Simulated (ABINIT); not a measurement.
# Quasiparticle gap of RbBr (Fm-3m) in ABINIT, part 2 of 2

Wanted: ground state, empty states, screening and self-energy for RbBr (Fm-3m).

ABINIT 10.8.3; PBE and many-body steps on it, plane waves. Known limits of the many-body steps: not at the basis limit; no spin-orbit coupling.

So far. Step 2 (Ground state): The gap is direct, at Γ. Step 3 (Bands along the symmetry lines): The gap is 4.364 eV, as in the run before at this level.

The database entry behind the starting cell differs from later determinations by our own check (about 0.5 % short), so it need not match the best structure at ambient conditions.

## 4. Empty states on the mesh, 4×4×4 mesh, 280 bands

Level of this step: DFT, PBE, plane waves, norm-conserving pseudopotentials (ABINIT).

The sums over transitions need many empty states on a uniform mesh; this step solves for them.

Contents of run.abi:

```
acell 3*1.0 Angstrom
rprim 
  0.000000000000 3.427000000000 3.427000000000
  3.427000000000 0.000000000000 3.427000000000
  3.427000000000 3.427000000000 -0.000000000000
ntypat 2
znucl 37 35
natom 2
typat 1 2
xred 
  0.000000000000 0.000000000000 0.000000000000
  0.500000000000 0.500000000000 0.500000000000
pp_dirpath "pseudos"
pseudos "Rb.upf, Br.upf"
ecut 19
ngkpt 4 4 4
nshiftk 1
shiftk 0 0 0
kptopt 1
chksymbreak 0
irdden 1
istwfk *1
nband 280
prtvol 0
optdriver 6
gwr_task "HDIAGO"
paral_kgb 0
occopt 1
indata_prefix "in"
outdata_prefix "out"
tmpdata_prefix "tmp"
```

The run is started by

```bash
OMP_NUM_THREADS=1 mpirun -n 4 abinit run.abi > log
```

Numbers of over 12 decimals in the logs are rounded to 6 here.

Output:

```text
[banner, memory and clock lines left out]
.Version 10.8.3 of ABINIT. v10.8.2 released Aug 2026.

 Symmetries : space group Fm -3 m (#225); Bravais cF (face-center cubic)
[... echo of the input left out ...]
== DATASET  1 ==================================================================
-   mpi_nproc: 4, omp_nthreads: 1 (-1 if OMP is not activated)

--- !DatasetInfo
iteration_state: {dtset: 1, }
dimensions: {natom: 2, nkpt: 8, mband: 280, nsppol: 1, nspinor: 1, nspden: 1, mpw: 2180, }
cutoff_energies: {ecut:  19.0, pawecutdg:  -1.0, }
electrons: {nelect:   1.60000000E+01, charge:   0.00000000E+00, occopt:   1.00000000E+00, tsmear:   1.00000000E-02, }

.Using double precision arithmetic; gwpc =  8

- Reading GS density from: in_DEN

--- Pseudopotential description ------------------------------------------------
- Rb Generated using ONCVPSP code by D. R. Hamann
- 37.00000   9.00000  171031                  znucl, zion, pspdat
12 -101130 2 -1 2308                          pspcod,pspxc,lmax,lloc,mmax
     nproj     2     2     2
  pspatm : epsatm=   34.45470878
         --- l  ekb(1:nproj) -->
             0    8.246201   -0.469081
             1    3.243116   -0.369397
             2   -1.026759    0.985281
 pspatm: atomic psp has been read  and splines computed

- Br Generated using ONCVPSP code by D. R. Hamann
- 35.00000   7.00000  171031                  znucl, zion, pspdat
12 -101130 2 -1 1098                          pspcod,pspxc,lmax,lloc,mmax
     nproj     2     2     2
  pspatm : epsatm=   11.64859065
         --- l  ekb(1:nproj) -->
             0    8.455549    0.878460
             1    5.292495    0.880691
             2    2.589748    0.385882
 pspatm: atomic psp has been read  and splines computed

   7.37652791E+02                                ecore*ucvol(ha*bohr**3)

 Total charge density [el/Bohr^3]
)     Maximum=    3.1531E-01  at reduced coord.    0.1111    0.8889    0.9722
)     Minimum=    6.3750E-04  at reduced coord.    0.2500    0.2500    0.2500
   Integrated=    1.6000E+01

 === KS gaps after direct diagonalization ===
 Direct band gap semiconductor
 Fundamental gap:     4.364 (eV)
   VBM:    -1.042 (eV) at k: [ 0.0000E+00,  0.0000E+00,  0.0000E+00]
   CBM:     3.322 (eV) at k: [ 0.0000E+00,  0.0000E+00,  0.0000E+00]
 Direct gap:         4.364 (eV) at k: [ 0.0000E+00,  0.0000E+00,  0.0000E+00]

== END DATASET(S) ==============================================================

 -outvars: echo values of variables after computation  --------
           etotal      0.0000000000E+00
            nband         280
             nkpt           8
          spgroup         225
 [... the other variables as echoed above ...]

 Calculation completed.
```

It took 22 s on 4 MPI ranks of Arm Neoverse V1, shared host; peak memory 1.3 GiB.

Numbers from this step:

- gap: 4.364 eV
- k of the valence top: 0, 0, 0
- k of the conduction bottom: 0, 0, 0
- least direct gap: 4.364 eV
- k points computed: 8
- lowest point of the top converged band, above the valence top: 120.6306 eV

On this mesh the gap is 4.364 eV.

## 5. Screening, 4×4×4 mesh, 272 bands, screening to 190.5 eV

The RPA dielectric matrix is built and inverted for each q.

This step: RPA screening on PBE, plane waves, norm-conserving pseudopotentials.

Changes to run.abi since step 4:

```diff
@@ -20,10 +20,11 @@
 chksymbreak 0
-irdden 1
 istwfk *1
-nband 280
-prtvol 0
-optdriver 6
-gwr_task "HDIAGO"
-paral_kgb 0
 occopt 1
+irdwfk 1
+optdriver 3
+nband 272
+ecuteps 7
+inclvkb 2
+awtr 1
+symchi 1
 indata_prefix "in"
```

Output:

```text
.Version 10.8.3 of ABINIT. v10.8.2 released Aug 2026.

 Symmetries : space group Fm -3 m (#225); Bravais cF (face-center cubic)
[... echo of the input left out ...]
== DATASET  1 ==================================================================
-   mpi_nproc: 4, omp_nthreads: 1 (-1 if OMP is not activated)

--- !DatasetInfo
iteration_state: {dtset: 1, }
dimensions: {natom: 2, nkpt: 8, mband: 272, nsppol: 1, nspinor: 1, nspden: 1, mpw: 2180, }
cutoff_energies: {ecut:  19.0, pawecutdg:  -1.0, }
electrons: {nelect:   1.60000000E+01, charge:   0.00000000E+00, occopt:   1.00000000E+00, tsmear:   1.00000000E-02, }

 SCREENING: Calculation of the susceptibility and dielectric matrices

 Based on a program developped by R.W. Godby, V. Olevano, G. Onida, and L. Reining.
 Incorporated in ABINIT by V. Olevano, G.-M. Rignanese, and M. Torrent.
.Using double precision arithmetic ; gwpc =  8

[... cell and pseudopotentials left out ...]
--------------------------------------------------------------------------------

 ==== K-mesh for the wavefunctions ====
 Number of points in the irreducible wedge :     8
[... list of points left out ...]
 Together with 48 symmetry operations and time-reversal symmetry
 yields    64 points in the full Brillouin Zone.

 ==== Q-mesh for the screening function ====
 Number of points in the irreducible wedge :     8
[... list of points left out ...]
 Together with 48 symmetry operations and time-reversal symmetry
 yields    64 points in the full Brillouin Zone.

 setmesh: FFT mesh size selected  =    30x   30x   30
          total number of points  =        27000

 vcoul_init : cutoff-mode = AUXILIARY_FUNCTION
 q-points for optical limit:   1
     1)      0.000010    0.000020    0.000030

- screening: taking advantage of time-reversal symmetry
- Maximum band index for partially occupied states nbvw = 8
- Remaining bands to be divided among processors   nbcw = 264
- Number of bands treated by each node ~66

 Number of electrons calculated from density =   16.0000; Expected =   16.0000
 average of density, n =  0.029454
 r_s =    2.0087
 omega_plasma =   16.5551 [eV]

 calculating chi0 at frequencies [eV] :
  1    0.000000E+00    0.000000E+00
  2    0.000000E+00    1.655507E+01

--------------------------------------------------------------------------------
  q-point number  1        q = ( 0.000000, 0.000000, 0.000000) [r.l.u.]
--------------------------------------------------------------------------------
[... chi0 elements left out ...]
 For q-point:  0.000010 0.000020 0.000030
  dielectric constant =   2.3654
  dielectric constant without local fields =   2.8436

  Average fulfillment of the sum rule on Im[epsilon] for q-point    1 :     94.31  [%]
[... wings left out ...]
  q-point number  2        q = ( 0.250000, 0.000000, 0.000000) [r.l.u.]
--------------------------------------------------------------------------------
[... chi0 elements left out ...]
  Average fulfillment of the sum rule on Im[epsilon] for q-point    2 :     97.83  [%]

 [... 6 further q-points ...]
```

It took 2.2 min on 4 MPI ranks; peak memory 1.4 GiB.

This step gave:

```yaml
eps_infinity_with_local_fields_on_this_mesh_along_the_program_s_q_direction: 2.365
the_same_without_local_fields: 2.844
plasma_frequency: 16.56 eV
plane_waves_in_the_screening_matrix: 531
```

Local fields lower ε∞ by 17 %.

## 6. Self-energy, 4×4×4 mesh, 272 bands, screening to 190.5 eV

The self-energy is evaluated for the states that the input lists, and the levels follow from it, in one-shot runs by the linearised quasiparticle equation.

This step: G0W0 on PBE, plane waves, norm-conserving pseudopotentials.

Changes to run.abi since step 5:

```diff
@@ -23,8 +23,15 @@
 irdwfk 1
-optdriver 3
+optdriver 4
 nband 272
+gwcalctyp 0
+ecutsigx 19
+symsigma 1
+nkptgw 1
+kptgw 
+  0.0000000000 0.0000000000 0.0000000000
+bdgw 
+  6 12
 ecuteps 7
-inclvkb 2
-awtr 1
-symchi 1
+irdscr 1
+ppmodel 1
 indata_prefix "in"
```

Output:

```text
.Version 10.8.3 of ABINIT. v10.8.2 released Aug 2026.

 Symmetries : space group Fm -3 m (#225); Bravais cF (face-center cubic)
[... echo of the input left out ...]
== DATASET  1 ==================================================================
-   mpi_nproc: 4, omp_nthreads: 1 (-1 if OMP is not activated)

--- !DatasetInfo
iteration_state: {dtset: 1, }
dimensions: {natom: 2, nkpt: 8, mband: 272, nsppol: 1, nspinor: 1, nspden: 1, mpw: 2180, }
cutoff_energies: {ecut:  19.0, pawecutdg:  -1.0, }
electrons: {nelect:   1.60000000E+01, charge:   0.00000000E+00, occopt:   1.00000000E+00, tsmear:   1.00000000E-02, }

 SIGMA: Calculation of the GW corrections

 Based on a program developped by R.W. Godby, V. Olevano, G. Onida, and L. Reining.
 Incorporated in ABINIT by V. Olevano, G.-M. Rignanese, and M. Torrent.
.Using double precision arithmetic ; gwpc =  8

[... cell and pseudopotentials left out ...]
--------------------------------------------------------------------------------

 ==== K-mesh for the wavefunctions ====
 Number of points in the irreducible wedge :     8
[... list of points left out ...]
 Together with 48 symmetry operations and time-reversal symmetry
 yields    64 points in the full Brillouin Zone.

 ==== Q-mesh for screening function ====
 Number of points in the irreducible wedge :     8
[... list of points left out ...]
 Together with 48 symmetry operations and time-reversal symmetry
 yields    64 points in the full Brillouin Zone.

 vcoul_init : cutoff-mode = AUXILIARY_FUNCTION
 q-points for optical limit:   1
     1)      0.000010    0.000020    0.000030
 setmesh: FFT mesh size selected  =    36x   36x   36
          total number of points  =        46656

 Number of electrons calculated from density =   16.0000; Expected =   16.0000
 average of density, n =  0.029454
 r_s =    2.0087
 omega_plasma =   16.5551 [eV]

 === KS Band Gaps ===
  >>>> For spin  1
   Minimum direct gap =   4.3636 [eV], located at k-point      :   0.0000  0.0000  0.0000
   Fundamental gap    =   4.3636 [eV], Top of valence bands at :   0.0000  0.0000  0.0000
                                       Bottom of conduction at :   0.0000  0.0000  0.0000
 SIGMA fundamental parameters:
 PLASMON POLE MODEL  1
 number of plane-waves for SigmaX                 2109
 number of plane-waves for SigmaC and W            531
 number of plane-waves for wavefunctions          2109
 number of bands                                   272
 number of independent spin polarizations            1
 number of spinorial components                      1
 number of k-points in IBZ                           8
 number of q-points in IBZ                           8
 number of symmetry operations                      48
 number of k-points in BZ                           64
 number of q-points in BZ                           64
 number of frequencies for dSigma/dE                 9
 frequency step for dSigma/dE [eV]                0.25
 number of omega for Sigma on real axis              0
 max omega for Sigma on real axis  [eV]           0.00
 zcut for avoiding poles [eV]                     0.10

 EPSILON^-1 parameters (SCR file):
 dimension of the eps^-1 matrix on file            531
 dimension of the eps^-1 matrix used               531
 number of plane-waves for wavefunctions          2109
 number of bands                                   272
 number of q-points in IBZ                           8
 number of frequencies                               2
 number of real frequencies                          1
 number of imag frequencies                          1

 matrix elements of self-energy operator (all in [eV])

 Perturbative Calculation

--- !SelfEnergy_ee
iteration_state: {dtset: 1, }
kpoint     : [   0.000,    0.000,    0.000, ]
spin       : 1
KS_gap     :    4.364
QP_gap     :    6.822
Delta_QP_KS:    2.458
data: !SigmaeeData |
     Band     E0 <VxcDFT>   SigX SigC(E0)      Z dSigC/dE  Sig(E)    E-E0       E
        6  -1.042 -12.668 -16.491   1.483   0.812  -0.232 -14.568  -1.900  -2.941
        7  -1.042 -12.668 -16.491   1.483   0.812  -0.232 -14.568  -1.900  -2.941
        8  -1.042 -12.668 -16.491   1.483   0.812  -0.232 -14.568  -1.900  -2.941
        9   3.322  -6.375  -2.894  -2.836   0.867  -0.153  -5.816   0.559   3.881
       10   6.243  -7.381  -3.248  -2.951   0.862  -0.160  -6.361   1.019   7.263
       11   6.243  -7.381  -3.248  -2.951   0.862  -0.160  -6.361   1.019   7.263
       12   6.243  -7.381  -3.248  -2.951   0.862  -0.160  -6.361   1.019   7.263

== END DATASET(S) ==============================================================
================================================================================

 -outvars: echo values of variables after computation  --------
           etotal      0.0000000000E+00
            nband         272
             nkpt           8
          spgroup         225
 [... the other variables as echoed above ...]

 Calculation completed.
```

Run time: 52 s. Hardware: 4 MPI ranks; peak memory 1.9 GiB; 3.5 min of CPU time.

Numbers from this step:

| Quantity | Value |
| --- | --- |
| G0W0 gap on the points computed | 6.822 eV |
| starting gap on the mesh | 4.364 eV |
| k of the valence top | 0, 0, 0 |
| k of the conduction bottom | 0, 0, 0 |
| Z at the valence top | 0.812 |
| Z at the conduction bottom | 0.867 |
| least direct G0W0 gap on the computed points | 6.822 eV |

The gap on the mesh goes from 4.36 eV to 6.82 eV, a correction of +2.46 eV.

Limits: finite bands, cutoff and mesh; no spin-orbit coupling. v1 is the top filled band, c1 the lowest empty one. The levels before and after the correction (eV, zero at the valence-band top of each column):

|  | conduction bottom | valence top |
| --- | --- | --- |
| Kohn-Sham | 4.36 | 0.00 |
| G0W0 | 6.82 | 0.00 |

|  | level | energy (eV) |
| --- | --- | --- |
| Kohn-Sham | Γ v3-v1 | 0.000 |
| Kohn-Sham | Γ c1 | 4.364 |
| Kohn-Sham | Γ c2-c4 | 7.285 |
| G0W0 | Γ v3-v1 | 0.000 |
| G0W0 | Γ c1 | 6.822 |
| G0W0 | Γ c2-c4 | 10.204 |

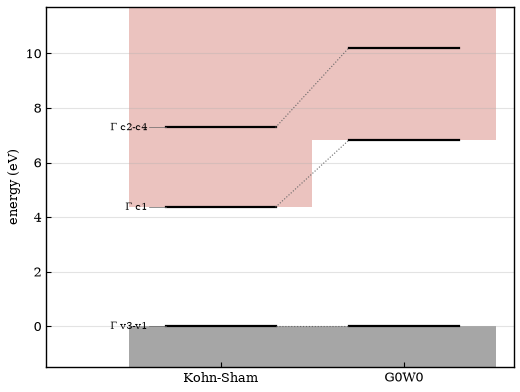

Levels before and after the correction. Shaded: valence and conduction bands.

## 7. Where the time went

Times are wall times on 4 MPI ranks of Arm Neoverse V1, shared host, good to a factor of about two.

| step | time | share | memory (GiB) |
| --- | --- | --- | --- |
| ground state | 5.7 s | 3 % | 0.27 |
| bands along the symmetry lines | 9 s | 4 % | 0.26 |
| empty states on the mesh | 22 s | 10 % | 1.3 |
| screening | 2.2 min | 59 % | 1.4 |
| self-energy | 52 s | 24 % | 1.9 |

## 8. Summary of results

| Property | Result |
| --- | --- |
| PBE gap | 4.36 eV, direct |
| G0W0 gap on the mesh | 6.82 eV |
| GW settings | 4×4×4 mesh, 272 bands, screening to 190.5 eV, Godby-Needs plasmon pole |
| known limits | not at the basis limit; no spin-orbit coupling |

What this shows: G0W0 moves the gap on the mesh from 4.36 eV to 6.82 eV (+2.46 eV), with Z of 0.81 and 0.87 at the edges. Local fields lower the RPA ε∞ on this mesh from 2.84 to 2.37. Only 1 of the mesh's irreducible points was corrected, so a valley elsewhere could overtake. The dearest step here is «screening». Bands and cutoff are finite, so the gap is not at the basis limit. The miss can reach some tenths of an eV and take either sign; the mesh is an error of its own. In the G0W0 run levels were corrected at 1 k point alone, so a gap called «on the mesh» is the least over those, and an edge elsewhere would be missed. The many-body steps are scalar-relativistic: spin-orbit coupling is not in them.

[Paths, hosts, dates, memory and timing lines, banners, echoed tables and standing remarks are left out of the program output.]

[Logs are printed without paths, hosts, clocks, repeated set-up lines and the standing remarks that a program may print on its own settings, such as how far it seeks lower states.]

[Runs of the session that timed out or met a known fault of the program may be left out.]

[Hosts, paths, dates, database ids (printed as entryN), source tags and the programs' standing remarks are cut or masked in the printed files.]

[G0W0 gaps are taken among the corrected bands and points alone; a level outside them can change the order at an edge.]

[Where the unnamed code stands beside ABINIT at settings called matched, ABINIT's density can come from a denser mesh and the files from another edition; pairs whose starting gaps differed by over 0.03 eV were left out, so agreement reads better than it is.]
